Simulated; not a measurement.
**AlSiH4 (doublet): inputs that go wrong at distance Al1–H4 along a hydrogen transfer = 1.930 Å**

1 input is run for AlSiH4 (doublet) as typed; the log has to tell whether the result can be used and what must change.

The runs use an electronic-structure code, Gaussian basis; the settings change from run to run.

7 further runs of the same task are left out: 7 that didn't finish.

### Step 1. What is computed

The geometry derives from fragments relaxed apart (PBE0/def2-TZVP) and kept rigid, so it is no stationary point. A hydrogen atom is moved between rigid fragments.

6 atoms, charge 0, spin multiplicity 2.

Atoms are counted from 1 here; the program's logs count them from 0.

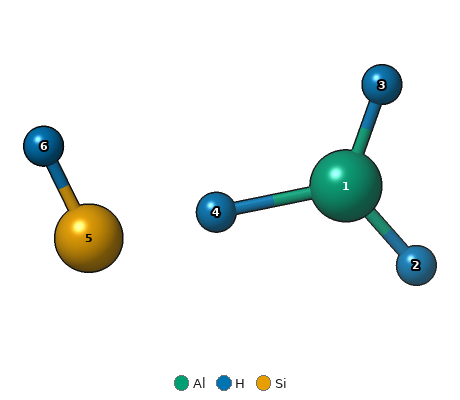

The geometry (aluminium teal, hydrogen blue, silicon amber); atoms are numbered from 1 in the order of the file.

Coordinates:

```xyz
6
charge 0, multiplicity 2
Al   -1.8981    0.0252    0.0000
H    -2.6910    1.3986    0.0000
H    -2.6910   -1.3482    0.0000
H     0.0319    0.0252    0.0000
Si    1.9319    0.0252    0.0000
H     2.3284   -1.4543    0.0000
```

### Step 2. Attempt 1

in.yaml reads:

```yaml
crystal:
  periodic: [false, false, false]
  atoms:
    - {symbol: Al, position_ang: [-1.898082, 0.025233, 0.000000]}
    - {symbol: H, position_ang: [-2.691005, 1.398618, 0.000000]}
    - {symbol: H, position_ang: [-2.691006, -1.348151, 0.000000]}
    - {symbol: H, position_ang: [0.031918, 0.025233, 0.000000]}
    - {symbol: Si, position_ang: [1.931918, 0.025233, 0.000000]}
    - {symbol: H, position_ang: [2.328353, -1.454280, 0.000000]}
basis:
  gaussian: {orbitals: cc-pVDZ}
magnetization: {spin_polarized: false, initial_magnetization: 7}
correlation: {method: ccsd_t, electrons: valence, diis_vectors: 1}
scf: {lower_state_search: light}
```

Started as:

```
> dft run in.yaml --threads 1 --pin off --events-out ev --progress --plain --max-ram 2393MiB
```

Log:

```text
Functional definition: HF
  name "HF"
  cite "Fock, Z. Phys. 61, 126 (1930) doi:10.1007/BF01340294"
  parent pbe
  exchange = exact_x
  correlation = 0
539 factors; integrals over basis functions are off by at most 1.9e-3 eV
mean field evaluation 1: about -14489.4312 eV, gradient 1.1e1 eV
mean field evaluation 2: about -14489.4422 eV, gradient 1.1e1 eV
mean field evaluation 4: about -14491.2081 eV, gradient 2.0e0 eV
mean field evaluation 8: about -14490.9363 eV, gradient 1.8e0 eV
mean field evaluation 16: about -14492.8556 eV, gradient 1.9e-3 eV
mean field evaluation 32: about -14491.0800 eV, gradient 5.7e-1 eV
mean field evaluation 64: about -14492.3534 eV, gradient 5.2e0 eV
mean field evaluation 96: about -14492.3591 eV, gradient 1.6e-2 eV
mean field evaluation 128: about -14489.8763 eV, gradient 1.4e-4 eV
mean field evaluation 160: about -14491.0074 eV, gradient 5.3e-2 eV
mean field evaluation 192: about -14491.0088 eV, gradient 1.1e-1 eV
mean field evaluation 224: about -14492.0233 eV, gradient 4.5e-4 eV
mean field -14492.85555563 eV, -532.6026180591 hartree, gradient 5.2e-6 eV, S^2 15.750000; 8 other end points of the search recorded, 0 dependent functions left out
mean field evaluation 256: about -14491.7257 eV, gradient 5.0e0 eV
determinant -14492.85555563 eV, -532.6026180591 hartree, with singles and doubles -14496.84725159 eV, -532.7493101801 hartree
determinant -14492.80486136 eV, -532.6007550792 hartree, with singles and doubles -14496.83001517 eV, -532.7486767533 hartree
determinant -14492.56722977 eV, -532.5920222790 hartree, with singles and doubles -14496.95598699 eV, -532.7533061322 hartree
determinant -14492.35911419 eV, -532.5843741727 hartree, with singles and doubles -14496.21146802 eV, -532.7259455647 hartree
determinant -14492.02328826 eV, -532.5720327975 hartree, with singles and doubles -14496.65735241 eV, -532.7423315139 hartree
determinant -14491.10334539 eV, -532.5382255206 hartree, with singles and doubles -14495.85830345 eV, -532.7129670060 hartree
determinant -14489.87630848 eV, -532.4931327458 hartree, with singles and doubles -14494.89438121 eV, -532.6775435171 hartree
determinant -14492.85555563 eV, -532.6026180591 hartree, with singles and doubles -14496.88453154 eV, -532.7506801928 hartree
determinant -14492.80486136 eV, -532.6007550792 hartree, with singles and doubles -14496.87609991 eV, -532.7503703363 hartree
determinant -14492.56722977 eV, -532.5920222790 hartree, with singles and doubles -14496.95904534 eV, -532.7534185243 hartree
determinant -14492.02328826 eV, -532.5720327975 hartree, with singles and doubles -14496.87907836 eV, -532.7504797921 hartree
mean field evaluation 288: about -14492.5672 eV, gradient 1.7e-6 eV
10 core orbitals not correlated: weight in the atoms' cores, before any rotation towards them, 1.000 or more for the frozen orbitals, at most 0.000 for the correlated occupied ones
reference -14492.56722978 eV, -532.5920222797 hartree; 9, 2 occupied and 37, 44 virtual orbitals, 539 factors
second order -3.08578747 eV of doubles, -0.17878139 eV of singles
cycle   1  -3.85438641 eV  change   -7.9e-1 eV  update   9.1e-2
cycle   2  -4.28598544 eV  change   -4.3e-1 eV  update   4.9e-2
cycle   3  -4.36341218 eV  change   -7.7e-2 eV  update   2.4e-2
cycle   4  -4.39872309 eV  change   -3.5e-2 eV  update   1.4e-2
cycle   5  -4.39741616 eV  change    1.3e-3 eV  update   5.6e-3
cycle   6  -4.39545570 eV  change    2.0e-3 eV  update   3.3e-3
cycle   7  -4.39432894 eV  change    1.1e-3 eV  update   2.1e-3
cycle   8  -4.39321341 eV  change    1.1e-3 eV  update   1.6e-3
cycle   9  -4.39256290 eV  change    6.5e-4 eV  update   1.2e-3
cycle  10  -4.39196698 eV  change    6.0e-4 eV  update   9.4e-4
cycle  11  -4.39176195 eV  change    2.1e-4 eV  update   6.3e-4
cycle  12  -4.39171838 eV  change    4.4e-5 eV  update   4.2e-4
cycle  13  -4.39177172 eV  change   -5.3e-5 eV  update   2.7e-4
cycle  14  -4.39183850 eV  change   -6.7e-5 eV  update   1.9e-4
cycle  15  -4.39187546 eV  change   -3.7e-5 eV  update   1.5e-4
cycle  16  -4.39190216 eV  change   -2.7e-5 eV  update   1.3e-4
cycle  17  -4.39190438 eV  change   -2.2e-6 eV  update   1.1e-4
cycle  18  -4.39188779 eV  change    1.7e-5 eV  update   8.9e-5
cycle  19  -4.39185917 eV  change    2.9e-5 eV  update   6.6e-5
cycle  20  -4.39182781 eV  change    3.1e-5 eV  update   4.8e-5
cycle  21  -4.39181017 eV  change    1.8e-5 eV  update   3.3e-5
cycle  22  -4.39180068 eV  change    9.5e-6 eV  update   2.4e-5
cycle  23  -4.39179892 eV  change    1.8e-6 eV  update   1.9e-5
cycle  24  -4.39180057 eV  change   -1.6e-6 eV  update   1.6e-5
cycle  25  -4.39180436 eV  change   -3.8e-6 eV  update   1.4e-5
cycle  26  -4.39181070 eV  change   -6.3e-6 eV  update   1.2e-5
cycle  27  -4.39181607 eV  change   -5.4e-6 eV  update   9.2e-6
perturbative correction -0.14663717 eV, -0.0053888166 hartree
WARN: these amplitudes may be one of several solutions (largest doubles amplitude 0.11, level shift 1.50 eV)
Total energy: -14497.10568302 eV, -532.7588073600 hartree
```

Run time: 14 s. Hardware: 1 thread of Arm Neoverse V1, shared host.

Diagnosis: The run converged, which proves nothing about the input. Far too many unpaired electrons are asked for. Its energy belongs to the state of multiplicity 8, not to the doublet that was meant. Cure: set initial_magnetization to that of the wanted state.

### Step 3. How the runs ended

```
attempt                    level      ended                                          cause  time
      1  CCSD(T) on ROHF/cc-pVDZ  converged  far too many unpaired electrons are asked for  14 s
```

1 converged. The input that converges on a wrong geometry or spin is the dangerous one: no error points at it, so geometry and ⟨S²⟩ have to be checked.
